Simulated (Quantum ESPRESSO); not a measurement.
# Collinear magnetic orders of CuF2 with Quantum ESPRESSO, part 2 of 3

A self-consistent run ends on one state, which hangs on the start. Several orders of CuF2 are started in Quantum ESPRESSO and their energies compared.

Quantum ESPRESSO 7.5; PBE with U = 6 eV on Cu d (ortho-atomic projectors); plane waves with GBRV 1.5 PBE potentials, no spin-orbit coupling.

So far, absolute magnetization (μB): step 2 (run 1, typed as ferro ++) 2.11.

## (3) Start 2: antiferro +−

Contents of pw.in:

```
&CONTROL
  calculation = 'scf'
  prefix = 'pwscf'
  outdir = './tmp'
  pseudo_dir = './pseudo'
  disk_io = 'nowf'
/
&SYSTEM
  ibrav = 0
  celldm(1) = 8
  nat = 6
  ntyp = 3
  ecutwfc = 40
  ecutrho = 280
  nbnd = 44
  occupations = 'smearing'
  smearing = 'fd'
  degauss = 0.00367493
  nspin = 2
  starting_magnetization(1) = 0.0526
  starting_magnetization(2) = -0.0526
  starting_magnetization(3) = 0
/
&ELECTRONS
  conv_thr = 1.2d-08
  electron_maxstep = 150
  mixing_beta = 0.3
/
ATOMIC_SPECIES
Cu1    63.5460 cu_pbe_v1.2.uspp.F.UPF
Cu2    63.5460 cu_pbe_v1.2.uspp.F.UPF
F      18.9984 f_pbe_v1.4.uspp.F.UPF
CELL_PARAMETERS alat
   0.7842363417197    0.0000000000000    0.0000000000000
   0.0000000000000    1.0724195757251    0.0000000000000
  -0.6583022279400    0.0000000000000    1.0768918614287
ATOMIC_POSITIONS crystal
Cu1     0.0000000000    0.0000000000    0.0000000000
Cu2     0.0000000000    0.5000000000    0.5000000000
F       0.2560000000    0.3000000000    0.3000000000
F       0.7440000000    0.8000000000    0.2000000000
F       0.7440000000    0.7000000000    0.7000000000
F       0.2560000000    0.2000000000    0.8000000000
K_POINTS automatic
8 8 8 0 0 0
HUBBARD {ortho-atomic}
U Cu1-3d 6.0000
U Cu2-3d 6.0000
```

On the command line:

```sh
$ OMP_NUM_THREADS=1 mpirun -n 4 pw.x -nk 4 -in pw.in > pw.out
```

Output:

```text
[banner, memory and clock lines left out]
Program PWSCF v.7.5 starts

     Message from routine setup:
     using ibrav=0 with symmetry is DISCOURAGED, use correct ibrav instead

     bravais-lattice index     =            0
     lattice parameter (alat)  =       8.0000  a.u.
     unit-cell volume          =     463.7178 (a.u.)^3
     number of atoms/cell      =            6
     number of atomic types    =            3
     number of electrons       =        66.00
     number of Kohn-Sham states=           44
     kinetic-energy cutoff     =      40.0000  Ry
     charge density cutoff     =     280.0000  Ry
     scf convergence threshold =      1.2E-08
     mixing beta               =       0.3000
     number of iterations used =            8  plain     mixing
     Exchange-correlation=  SLA  PW   PBX  PBC
                           (   1   4   3   4   0   0   0)
     Hubbard projectors: ortho-atomic
     Hubbard parameters of DFT+U (Dudarev formulation) in eV:
     U(Cu1-3d) =  6.0000
     U(Cu2-3d) =  6.0000

     Internal variables: lda_plus_u =T, lda_plus_u_kind = 0

     Internal variables: orbital_resolved =F, hub_pot_fix =F, apply_U = F

     celldm(1)=   8.000000  celldm(2)=   0.000000  celldm(3)=   0.000000
     celldm(4)=   0.000000  celldm(5)=   0.000000  celldm(6)=   0.000000

     crystal axes: (cart. coord. in units of alat)
               a(1) = (   0.784236   0.000000   0.000000 )
               a(2) = (   0.000000   1.072420   0.000000 )
               a(3) = (  -0.658302   0.000000   1.076892 )

     reciprocal axes: (cart. coord. in units 2 pi/alat)
               b(1) = (  1.275126 -0.000000  0.779482 )
               b(2) = (  0.000000  0.932471 -0.000000 )
               b(3) = (  0.000000  0.000000  0.928598 )

     PseudoPot. # 1 for Cu read from file:
     cu_pbe_v1.2.uspp.F.UPF
     Pseudo is Ultrasoft + core correction, Zval = 19.0

     PseudoPot. # 2 for Cu read from file:
     cu_pbe_v1.2.uspp.F.UPF
     Pseudo is Ultrasoft + core correction, Zval = 19.0

     PseudoPot. # 3 for F  read from file:
     f_pbe_v1.4.uspp.F.UPF
     Pseudo is Ultrasoft, Zval =  7.0

     atomic species   valence    mass     pseudopotential
     Cu1              19.00    63.54600     Cu( 1.00)
     Cu2              19.00    63.54600     Cu( 1.00)
     F                 7.00    18.99840     F ( 1.00)

     Starting magnetic structure
     atomic species   magnetization
     Cu1             0.053
     Cu2            -0.053
     F               0.000

      2 Sym. Ops., with inversion, found

   Cartesian axes

     site n.     atom                  positions (alat units)
         1        Cu1    tau(   1) = (   0.0000000   0.0000000   0.0000000  )
         2        Cu2    tau(   2) = (  -0.3291511   0.5362098   0.5384459  )
         3        F      tau(   3) = (   0.0032738   0.3217259   0.3230676  )
         4        F      tau(   4) = (   0.4518114   0.8579357   0.2153784  )
         5        F      tau(   5) = (   0.1226603   0.7506937   0.7538243  )
         6        F      tau(   6) = (  -0.3258773   0.2144839   0.8615135  )

     number of k points=   260  Fermi-Dirac smearing, width (Ry)=  0.0037

     Number of k-points >= 100: set verbosity='high' to print them.

     Dense  grid:    36723 G-vectors     FFT dimensions: (  36,  45,  54)

     Smooth grid:    15901 G-vectors     FFT dimensions: (  25,  36,  45)

     Generating pointlists ...
     new r_m :   0.1858 (alat units)  1.4865 (a.u.) for type    1
     new r_m :   0.1858 (alat units)  1.4865 (a.u.) for type    2
     new r_m :   0.1858 (alat units)  1.4865 (a.u.) for type    3

     Initial potential from superposition of free atoms

     starting charge      64.0000, renormalised to      66.0000

     STARTING HUBBARD OCCUPATIONS:

     =================== HUBBARD OCCUPATIONS ===================
     ------------------------ ATOM    1 ------------------------
     Tr[ns(  1)] (up, down, total) =   5.00000  3.00000  8.00000
     Atomic magnetic moment for atom   1 =   2.00000
     [... lines left out ...]
     ------------------------ ATOM    2 ------------------------
     Tr[ns(  2)] (up, down, total) =   3.00000  5.00000  8.00000
     Atomic magnetic moment for atom   2 =  -2.00000
     [... lines left out ...]
     Number of occupied Hubbard levels =   16.0000

     Atomic wfc used for Hubbard projectors are orthogonalized

     Starting wfcs are   42 randomized atomic wfcs +    2 random wfcs

     Self-consistent Calculation

     iteration #  1     ecut=    40.00 Ry     beta= 0.30
     Davidson diagonalization with overlap
     ethr =  1.00E-02,  avg # of iterations =  5.5

     =================== HUBBARD OCCUPATIONS ===================
     ------------------------ ATOM    1 ------------------------
     Tr[ns(  1)] (up, down, total) =   4.91827  4.10305  9.02132
     Atomic magnetic moment for atom   1 =   0.81522
     [... lines left out ...]
     ------------------------ ATOM    2 ------------------------
     Tr[ns(  2)] (up, down, total) =   4.10308  4.91833  9.02141
     Atomic magnetic moment for atom   2 =  -0.81525
     [... lines left out ...]
     Number of occupied Hubbard levels =   18.0427

     Threshold (ethr) on eigenvalues was too large:
     Diagonalizing with lowered threshold

     Davidson diagonalization with overlap
     ethr =  9.27E-04,  avg # of iterations =  1.0

     total energy              =   -1001.76158960 Ry
     estimated scf accuracy    <       0.70299840 Ry

     total magnetization       =    -0.00 Bohr mag/cell
     absolute magnetization    =     1.97 Bohr mag/cell

     iteration #  2     ecut=    40.00 Ry     beta= 0.30
     Davidson diagonalization with overlap
     ethr =  1.07E-03,  avg # of iterations =  2.0

     total energy              =   -1001.92162466 Ry
     estimated scf accuracy    <       0.06646607 Ry

     total magnetization       =    -0.00 Bohr mag/cell
     absolute magnetization    =     1.87 Bohr mag/cell

     [... further iterations left out ...]

     iteration # 15     ecut=    40.00 Ry     beta= 0.30
     Davidson diagonalization with overlap
     ethr =  2.64E-11,  avg # of iterations =  2.3

     total energy              =   -1001.93012515 Ry
     estimated scf accuracy    <       0.00000002 Ry

     total magnetization       =    -0.00 Bohr mag/cell
     absolute magnetization    =     1.94 Bohr mag/cell

     iteration # 16     ecut=    40.00 Ry     beta= 0.30
     Davidson diagonalization with overlap
     ethr =  2.64E-11,  avg # of iterations =  2.0

     Magnetic moment per site  (integrated on atomic sphere of radius R)
     atom   1 (R=0.186)  charge= 16.2568  magn=  0.8097
     atom   2 (R=0.186)  charge= 16.2576  magn= -0.8096
     atom   3 (R=0.186)  charge=  6.3423  magn=  0.0011
     atom   4 (R=0.186)  charge=  6.3418  magn= -0.0011
     atom   5 (R=0.186)  charge=  6.3423  magn=  0.0011
     atom   6 (R=0.186)  charge=  6.3418  magn= -0.0011

     End of self-consistent calculation

     =================== HUBBARD OCCUPATIONS ===================
     ------------------------ ATOM    1 ------------------------
     Tr[ns(  1)] (up, down, total) =   4.96584  4.14868  9.11452
     Atomic magnetic moment for atom   1 =   0.81716
     [... lines left out ...]
     ------------------------ ATOM    2 ------------------------
     Tr[ns(  2)] (up, down, total) =   4.14868  4.96584  9.11453
     Atomic magnetic moment for atom   2 =  -0.81716
     [... lines left out ...]
     Number of occupied Hubbard levels =   18.2291

     Number of k-points >= 100: set verbosity='high' to print the bands.

     the Fermi energy is     6.3189 ev

!    total energy              =   -1001.93012518 Ry
     estimated scf accuracy    <          3.5E-09 Ry
     smearing contrib. (-TS)   =      -0.00000000 Ry
     internal energy E=F+TS    =   -1001.93012518 Ry

     The total energy is F=E-TS. E is the sum of the following terms:
     one-electron contribution =    -791.61350652 Ry
     hartree contribution      =     426.25806625 Ry
     xc contribution           =    -115.06361311 Ry
     ewald contribution        =    -521.60838012 Ry
     Hubbard energy            =       0.09730833 Ry

     total magnetization       =     0.00 Bohr mag/cell
     absolute magnetization    =     1.94 Bohr mag/cell

     convergence has been achieved in  16 iterations
```

It took 5.5 min on 4 MPI ranks of Arm Neoverse V1, shared host; peak memory 1.2 GiB.

Spin moment in the atom's sphere by atom:

| atom | spin moment in the atom's sphere (μB) |
| --- | --- |
| Cu1 | 0.810 |
| Cu2 | -0.810 |
| F3 | 0.001 |
| F4 | -0.001 |
| F5 | 0.001 |
| F6 | -0.001 |

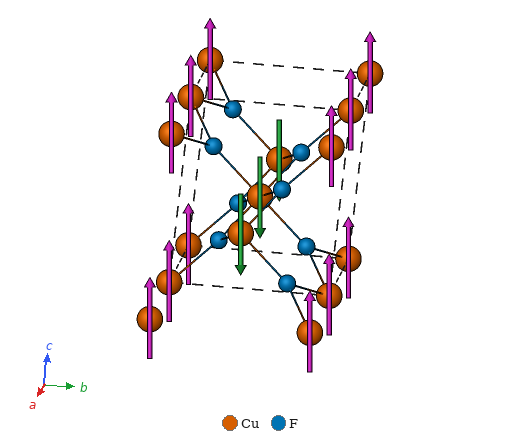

Spin moment in the atom's sphere as arrows, the longest 0.810 μB. Up and down stand for the sign. Arrows give size and sign along the axis of quantisation, drawn up and down the page. The two directions have two colours. Bonds to atoms that aren't drawn are left out. 2×1×1 cells are drawn. Some periodic images of atoms are drawn too.

This step gave:

```yaml
smearing_term_ts: 4.81e-14 eV
magnetization: 0 μB
absolute_magnetization: 1.942 μB
final_state: antiferromagnetic
```

## (4) Start 3: antiferro q=(1/2,1/2,0) +−+−

The cell is doubled to 12 atoms to hold this order. The wavevector q is in fractions of the reciprocal vectors of the crystal's primitive cell, as the cells of these inputs are built from it; moments change sign between cells as cos(2π q·R).

Contents of pw.in:

```
&CONTROL
  calculation = 'scf'
  prefix = 'pwscf'
  outdir = './tmp'
  pseudo_dir = './pseudo'
  disk_io = 'nowf'
/
&SYSTEM
  ibrav = 0
  celldm(1) = 8
  nat = 12
  ntyp = 3
  ecutwfc = 40
  ecutrho = 280
  nbnd = 83
  occupations = 'smearing'
  smearing = 'fd'
  degauss = 0.00367493
  nspin = 2
  starting_magnetization(1) = 0.0526
  starting_magnetization(2) = -0.0526
  starting_magnetization(3) = 0
/
&ELECTRONS
  conv_thr = 2.4d-08
  electron_maxstep = 150
  mixing_beta = 0.3
/
ATOMIC_SPECIES
Cu1    63.5460 cu_pbe_v1.2.uspp.F.UPF
Cu2    63.5460 cu_pbe_v1.2.uspp.F.UPF
F      18.9984 f_pbe_v1.4.uspp.F.UPF
CELL_PARAMETERS alat
   1.5684726834394    0.0000000000000    0.0000000000000
   0.7842363417197    1.0724195757251    0.0000000000000
  -0.6583022279400    0.0000000000000    1.0768918614287
ATOMIC_POSITIONS crystal
Cu1     0.0000000000    0.0000000000    0.0000000000
Cu2     0.5000000000    0.0000000000    0.0000000000
Cu1     0.7500000000    0.5000000000    0.5000000000
Cu2     0.2500000000    0.5000000000    0.5000000000
F       0.9780000000    0.3000000000    0.3000000000
F       0.4780000000    0.3000000000    0.3000000000
F       0.9720000000    0.8000000000    0.2000000000
F       0.4720000000    0.8000000000    0.2000000000
F       0.0220000000    0.7000000000    0.7000000000
F       0.5220000000    0.7000000000    0.7000000000
F       0.0280000000    0.2000000000    0.8000000000
F       0.5280000000    0.2000000000    0.8000000000
K_POINTS automatic
4 8 8 0 0 0
HUBBARD {ortho-atomic}
U Cu1-3d 6.0000
U Cu2-3d 6.0000
```

Output:

```text
     [... lines left out ...]
Program PWSCF v.7.5 starts
     [... lines left out ...]
     number of atoms/cell      =           12
     [... lines left out ...]
     number of electrons       =       132.00
     number of Kohn-Sham states=           83
     kinetic-energy cutoff     =      40.0000  Ry
     charge density cutoff     =     280.0000  Ry
     scf convergence threshold =      2.4E-08
     [... lines left out ...]
      2 Sym. Ops. (no inversion) found ( 1 have fractional translation)
     [... lines left out ...]
     number of k points=    86  Fermi-Dirac smearing, width (Ry)=  0.0037
     [... lines left out ...]
     iteration # 15     ecut=    40.00 Ry     beta= 0.30
     [... lines left out ...]
     Magnetic moment per site  (integrated on atomic sphere of radius R)
     atom   1 (R=0.186)  charge= 16.2559  magn=  0.8171
     atom   2 (R=0.186)  charge= 16.2559  magn= -0.8171
     atom   3 (R=0.186)  charge= 16.2560  magn=  0.8171
     atom   4 (R=0.186)  charge= 16.2560  magn= -0.8171
     atom   5 (R=0.186)  charge=  6.3436  magn=  0.0776
     atom   6 (R=0.186)  charge=  6.3436  magn= -0.0776
     atom   7 (R=0.186)  charge=  6.3418  magn= -0.0003
     atom   8 (R=0.186)  charge=  6.3418  magn=  0.0003
     atom   9 (R=0.186)  charge=  6.3424  magn=  0.0003
     atom  10 (R=0.186)  charge=  6.3424  magn= -0.0003
     atom  11 (R=0.186)  charge=  6.3430  magn=  0.0776
     atom  12 (R=0.186)  charge=  6.3430  magn= -0.0776
     [... lines left out ...]
     Tr[ns(  1)] (up, down, total) =   4.96740  4.14422  9.11162
     [... lines left out ...]
     Tr[ns(  2)] (up, down, total) =   4.14422  4.96740  9.11162
     [... lines left out ...]
     Tr[ns(  3)] (up, down, total) =   4.96740  4.14422  9.11162
     [... lines left out ...]
     Tr[ns(  4)] (up, down, total) =   4.14422  4.96740  9.11162
     [... lines left out ...]
     the Fermi energy is     5.6659 ev
!    total energy              =   -2003.85724674 Ry
     estimated scf accuracy    <       0.00000001 Ry
     smearing contrib. (-TS)   =      -0.00000000 Ry
     [... lines left out ...]
     total magnetization       =    -0.00 Bohr mag/cell
     absolute magnetization    =     4.06 Bohr mag/cell
     convergence has been achieved in  15 iterations
```

Wall time 11 min (4 MPI ranks); peak memory 1.7 GiB.

Spin moment in the atom's sphere by atom:

| atom | spin moment in the atom's sphere (μB) |
| --- | --- |
| Cu1 | 0.817 |
| Cu2 | -0.817 |
| Cu3 | 0.817 |
| Cu4 | -0.817 |
| F5 | 0.078 |
| F6 | -0.078 |
| F7 | 0.000 |
| F8 | 0.000 |
| F9 | 0.000 |
| F10 | 0.000 |
| F11 | 0.078 |
| F12 | -0.078 |

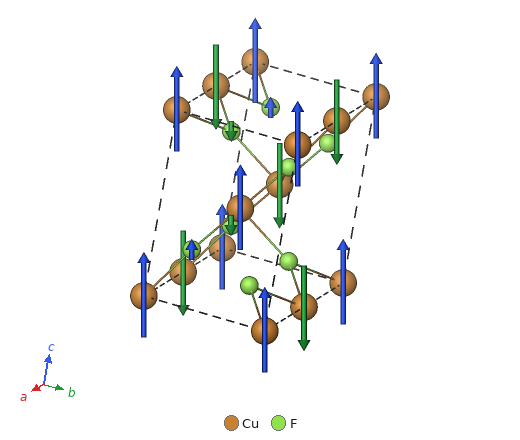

Spin moment in the atom's sphere as arrows, the longest 0.817 μB. Up and down stand for the sign. Arrows give size and sign along the axis of quantisation, drawn up and down the page. Each arrow also spans its atom, so small moments look longer than they are. The two directions have two colours. Bonds to atoms that aren't drawn are left out. Some periodic images of atoms are drawn too.

Numbers from this step:

```
smearing term TS       : 2.72e-11 eV
magnetization          : 0 μB
absolute magnetization : 4.057 μB
final state            : antiferromagnetic
```

## (5) Run 4 (antiferro q=(0,1/2,0) +−+−)

This order needs a doubled cell of 12 atoms.

Contents of pw.in:

```
&CONTROL
  calculation = 'scf'
  prefix = 'pwscf'
  outdir = './tmp'
  pseudo_dir = './pseudo'
  disk_io = 'nowf'
/
&SYSTEM
  ibrav = 0
  celldm(1) = 8
  nat = 12
  ntyp = 3
  ecutwfc = 40
  ecutrho = 280
  nbnd = 83
  occupations = 'smearing'
  smearing = 'fd'
  degauss = 0.00367493
  nspin = 2
  starting_magnetization(1) = 0.0526
  starting_magnetization(2) = -0.0526
  starting_magnetization(3) = 0
/
&ELECTRONS
  conv_thr = 2.4d-08
  electron_maxstep = 150
  mixing_beta = 0.3
/
ATOMIC_SPECIES
Cu1    63.5460 cu_pbe_v1.2.uspp.F.UPF
Cu2    63.5460 cu_pbe_v1.2.uspp.F.UPF
F      18.9984 f_pbe_v1.4.uspp.F.UPF
CELL_PARAMETERS alat
   0.7842363417197    0.0000000000000    0.0000000000000
   0.0000000000000    2.1448391514502    0.0000000000000
  -0.6583022279400    0.0000000000000    1.0768918614287
ATOMIC_POSITIONS crystal
Cu1     0.0000000000    0.0000000000    0.0000000000
Cu2     0.0000000000    0.5000000000    0.0000000000
Cu1     0.0000000000    0.2500000000    0.5000000000
Cu2     0.0000000000    0.7500000000    0.5000000000
F       0.2560000000    0.1500000000    0.3000000000
F       0.2560000000    0.6500000000    0.3000000000
F       0.7440000000    0.4000000000    0.2000000000
F       0.7440000000    0.9000000000    0.2000000000
F       0.7440000000    0.3500000000    0.7000000000
F       0.7440000000    0.8500000000    0.7000000000
F       0.2560000000    0.1000000000    0.8000000000
F       0.2560000000    0.6000000000    0.8000000000
K_POINTS automatic
8 4 8 0 0 0
HUBBARD {ortho-atomic}
U Cu1-3d 6.0000
U Cu2-3d 6.0000
```

Output:

```text
     [... lines left out ...]
Program PWSCF v.7.5 starts
     [... lines left out ...]
     number of atoms/cell      =           12
     [... lines left out ...]
     number of electrons       =       132.00
     number of Kohn-Sham states=           83
     kinetic-energy cutoff     =      40.0000  Ry
     charge density cutoff     =     280.0000  Ry
     scf convergence threshold =      2.4E-08
     [... lines left out ...]
      2 Sym. Ops. (no inversion) found ( 1 have fractional translation)
     [... lines left out ...]
     number of k points=   102  Fermi-Dirac smearing, width (Ry)=  0.0037
     [... lines left out ...]
     iteration # 15     ecut=    40.00 Ry     beta= 0.30
     [... lines left out ...]
     Magnetic moment per site  (integrated on atomic sphere of radius R)
     atom   1 (R=0.186)  charge= 16.2562  magn=  0.8167
     atom   2 (R=0.186)  charge= 16.2562  magn= -0.8167
     atom   3 (R=0.186)  charge= 16.2562  magn=  0.8167
     atom   4 (R=0.186)  charge= 16.2562  magn= -0.8167
     atom   5 (R=0.186)  charge=  6.3427  magn=  0.0740
     atom   6 (R=0.186)  charge=  6.3427  magn= -0.0740
     atom   7 (R=0.186)  charge=  6.3416  magn= -0.0010
     atom   8 (R=0.186)  charge=  6.3416  magn=  0.0010
     atom   9 (R=0.186)  charge=  6.3416  magn=  0.0010
     atom  10 (R=0.186)  charge=  6.3416  magn= -0.0010
     atom  11 (R=0.186)  charge=  6.3427  magn=  0.0740
     atom  12 (R=0.186)  charge=  6.3427  magn= -0.0740
     [... lines left out ...]
     Tr[ns(  1)] (up, down, total) =   4.96751  4.14474  9.11225
     [... lines left out ...]
     Tr[ns(  2)] (up, down, total) =   4.14474  4.96751  9.11225
     [... lines left out ...]
     Tr[ns(  3)] (up, down, total) =   4.96751  4.14474  9.11225
     [... lines left out ...]
     Tr[ns(  4)] (up, down, total) =   4.14474  4.96751  9.11225
     [... lines left out ...]
     the Fermi energy is     6.4297 ev
!    total energy              =   -2003.85773390 Ry
     estimated scf accuracy    <       0.00000002 Ry
     smearing contrib. (-TS)   =      -0.00000000 Ry
     [... lines left out ...]
     total magnetization       =    -0.00 Bohr mag/cell
     absolute magnetization    =     4.03 Bohr mag/cell
     convergence has been achieved in  15 iterations
```

Wall time 11 min (4 MPI ranks); peak memory 1.9 GiB.

This step gave:

| Item | Value |
| --- | --- |
| smearing term TS | 2.40e-12 eV |
| magnetization | 0 μB |
| absolute magnetization | 4.032 μB |
| final state | antiferromagnetic |
| largest moment | 0.8167 μB |

[end of part 2 of 3]

[Logs and program files are shortened in this print: banners, set-up blocks, solver, clock and traceback lines can be left out without a mark of their own.]

[Logs are printed without paths, hosts, clocks, repeated set-up lines and the standing remarks that a program may print on its own settings, such as how far it seeks lower states.]

[Hosts, paths, dates, database ids (printed as entryN), source tags and the programs' standing remarks are cut or masked in the printed files.]

[Where a cell is said to come from a database of computed structures, the database is the Materials Project.]
